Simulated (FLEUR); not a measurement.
# Ag: 5 runs along one coordinate

System: Ag (1 atom in the cell).
Method: Kohn-Sham DFT of a periodic cell, LDA, all-electron, no spin polarisation (FLEUR MaX-R8.1 (later development tree)).

The 5 runs differ only in the geometry, by an even scaling of the cell at fixed fractional positions. The structure derives from an entry of the Crystallography Open Database.

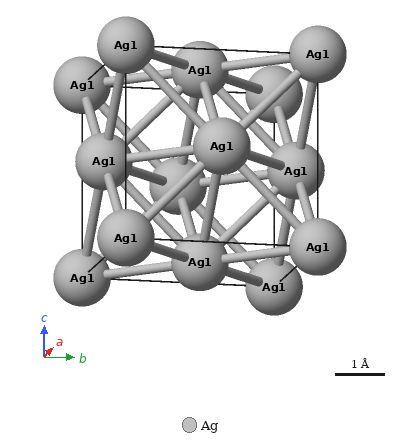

Figure 1. The structure of run 3 (ball-and-stick view of the cell 4 times as large as that of the calculation, set on its symmetry axes, seen at an oblique angle; atoms are numbered from 1 in the order of the input).

**Input of run 3**
```
<?xml version="1.0" encoding="UTF-8" standalone="no"?>
<fleurInput fleurInputVersion="0.39">
   <comment>
      Ag                                                                                                  
   </comment>
   <calculationSetup>
      <cutoffs Kmax="3.8" Gmax="11.8" GmaxXC="11.8" numbands="0"/>
      <scfLoop itmax="60" minDistance="0.00001" maxIterBroyd="15" imix="Anderson" alpha="0.05" precondParam="0.0" spinf="2.0" sdNocoIR="T"/>
      <coreElectrons ctail="T" frcor="F" kcrel="0" coretail_lmax="0"/>
      <xcFunctional name="vwn" relativisticCorrections="F"/>
      <magnetism jspins="1"/>
      <soc l_soc="F" theta="0.0" phi="0.0" spav="F"/>
      <expertModes spex="0" secvar="F"/>
      <geometryOptimization l_f="F" forcealpha="1.0" forcemix="BFGS" epsdisp="0.00001" epsforce="0.00001"/>
      <ldaU l_linMix="F" mixParam="0.05" spinf="1.0"/>
   </calculationSetup>
   <cell>
      <bzIntegration valenceElectrons="19.0" mode="hist" fermiSmearingEnergy="0.00183747">
         <kPointListSelection listName="default-1"/>
         <!-- k-points included here -->
         <xi:include xmlns:xi="http://www.w3.org/2001/XInclude" href="kpts.xml"> </xi:include>
      </bzIntegration>
      <!-- symmetry operations included here -->
      <xi:include xmlns:xi="http://www.w3.org/2001/XInclude" href="sym.xml"> </xi:include>
      <bulkLattice scale="1.0000000000">
         <bravaisMatrix>
            <row-1>    0.0000000000000000     3.8602380410266495     3.8602380410266495</row-1>
            <row-2>    3.8602380410266495     0.0000000000000000     3.8602380410266495</row-2>
            <row-3>    3.8602380410266495     3.8602380410266495     0.0000000000000000</row-3>
         </bravaisMatrix>
      </bulkLattice>
   </cell>
   <atomSpecies>
      <species name="Silver (Ag)" element="Ag" atomicNumber="47">
         <mtSphere radius="2.48" gridPoints="837" logIncrement="0.015"/>
         <atomicCutoffs lmax="10" lnonsphr="8"/>
         <electronConfig flipSpins="F">
            <coreConfig>(1s1/2) (2s1/2) (2p1/2) (2p3/2) (3s1/2) (3p1/2) (3p3/2) (3d3/2) (3d5/2)</coreConfig>
            <valenceConfig>(4s1/2) (4p1/2) (4p3/2) (5s1/2) (4d3/2) (4d5/2)</valenceConfig>
            <stateOccupation state="(5s1/2)" spinUp="0.500000" spinDown="0.500000"/>
         </electronConfig>
         <energyParameters s="5" p="5" d="4" f="4"/>
         <lo type="SCLO" l="0" n="4" eDeriv="0"/>
         <lo type="SCLO" l="1" n="4" eDeriv="0"/>
         <lo type="SCLO" l="1" n="4" eDeriv="1"/>
         <lo type="SCLO" l="2" n="4" eDeriv="2"/>
         <lo type="SCLO" l="3" n="4" eDeriv="2"/>
      </species>
   </atomSpecies>
   <atomGroups>
      <atomGroup species="Silver (Ag)">
         <relPos label="                   1">.0000000000 .0000000000 .0000000000</relPos>
         <force calculate="T" relaxXYZ="TTT"/>
      </atomGroup>
   </atomGroups>
   <output dos="F" band="F" slice="F">
      <checks vchk="F" cdinf="F"/>
      <bandDOS minEnergy="-.5*Htr" maxEnergy="0.5*Htr" sigma="0.015" storeEVData="T"/>
      <vacuumDOS vacdos="F" integ="F" star="F" nstars="0" locx1="0.0" locy1="0.0" locx2="0.0" locy2="0.0" nstm="0" tworkf="0.0"/>
      <unfoldingBand unfoldBand="F" supercellX="1" supercellY="1" supercellZ="1"/>
      <plotting iplot="0" polar="F">
         <plot TwoD="T" vec1="  1.0  0.0  0.0" vec2="  0.0  1.0  0.0" vec3="  0.0  0.0  1.0" zero="  0.0  0.0  0.0" file="plot"/>
      </plotting>
      <chargeDensitySlicing numkpt="0" minEigenval="0.0" maxEigenval="0.0" nnne="0" pallst="F"/>
      <specialOutput eonly="F"/>
      <moessbauerParams electricFieldGradient="T" isomerShift="T" coreHyperfine="T" valenceHyperfine="T"/>
      <magneticCircularDichroism mcd="F" energyLo="-10.0" energyUp="0.0"/>
   </output>
  <!-- We include the file relax.xml here to enable relaxations (see documentation) -->
  <xi:include xmlns:xi="http://www.w3.org/2001/XInclude" href="relax.xml"> <xi:fallback/> </xi:include>
</fleurInput>
```

Command:
```bash
inpgen -f crystal.txt -profile fastHighL; fleur_MPI
```

Run 4 has the same physical settings and fractional positions; its lattice vectors (Å) are:
```
   0.000000    2.069631    2.069631
   2.069631    0.000000    2.069631
   2.069631    2.069631    0.000000
```

**Results, with one run withheld**

| run | volume per atom (Å³) | free energy per atom, from the lowest run given (meV) |
| --- | --- | --- |
| 1 | 16.025 | 0.00 |
| 2 | 16.366 | 4.55 |
| 3 | 17.048 | 28.46 |
| 4 | 17.730 | ? |
| 5 | 18.071 | 93.55 |

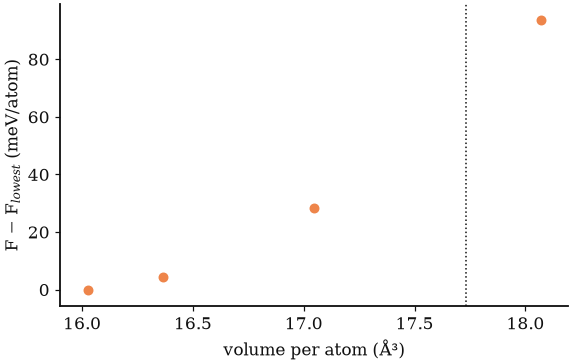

Figure 2. Free energy per atom of the runs given; the dotted line marks run 4.

What should run 4 give?

A quadratic polynomial in V^(−2/3) (the Birch–Murnaghan form), fitted to the 4 runs given, misses them by at most 0.06 meV per atom. With x = V^(−2/3) − 0.15216 Å⁻², it reads F = 19.604 − 6722.3 x + 5.6539e+05 x² (meV per atom). At run 4 it gives 68.45 meV per atom, and the run itself gives 68.67. The fit has no minimum inside this range.

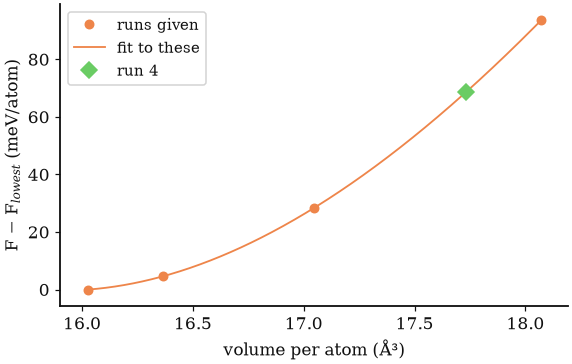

Figure 3. The fit and the withheld run.

**Output (run 4)**
```
Welcome to FLEUR        (www.flapw.de)
      MaX-Release 8.1          (www.max-centre.eu)

 ========== k-point set info ==========
 Selected k-point list: default-1
 k-point list type: mesh
 11 x 11 x 11
 Number of k points: 56

 ------------Calculation Setup---------------------------
 Number of MPI-tasks      :            1
 Number of PE/node        :            1
 Number of OMP-threads    :            1
 Most efficient MPI parallelization for:
           1           2           4           7           8          14          28          56
 Additional eigenvalue parallelization possible
 Number of basis functions:          152
 Approximate size of matrices (H+S) per k-point:         0.000 GB
 --------------------------------------------------------

 Iteration:     1   Distance:      11.62781529 me/bohr^3

 Iteration:     2   Distance:       9.83599888 me/bohr^3

 Iteration:     3   Distance:       3.66767788 me/bohr^3

 Iteration:     4   Distance:       2.56974281 me/bohr^3

 Iteration:     5   Distance:       1.55914991 me/bohr^3

 Iteration:     6   Distance:       0.20642934 me/bohr^3

 Iteration:     7   Distance:       0.16707992 me/bohr^3

 Iteration:     8   Distance:       0.00258347 me/bohr^3

 Iteration:     9   Distance:       0.00975249 me/bohr^3

 Iteration:    10   Distance:       0.00020259 me/bohr^3

 Iteration:    11   Distance:       0.00019003 me/bohr^3

 Iteration:    12   Distance:       0.00000395 me/bohr^3

 ********************************************************************
 Run finished successfully
 Stop message:
   all done
 ********************************************************************
```

Time and hardware: 5 timed runs behind this (LDA equation of state) took 7.7 to 8 s of wall time each (median 7.7 s), on one thread of Intel Xeon Platinum 8223CL (Skylake/Cascade Lake). The hosts were shared with other jobs.
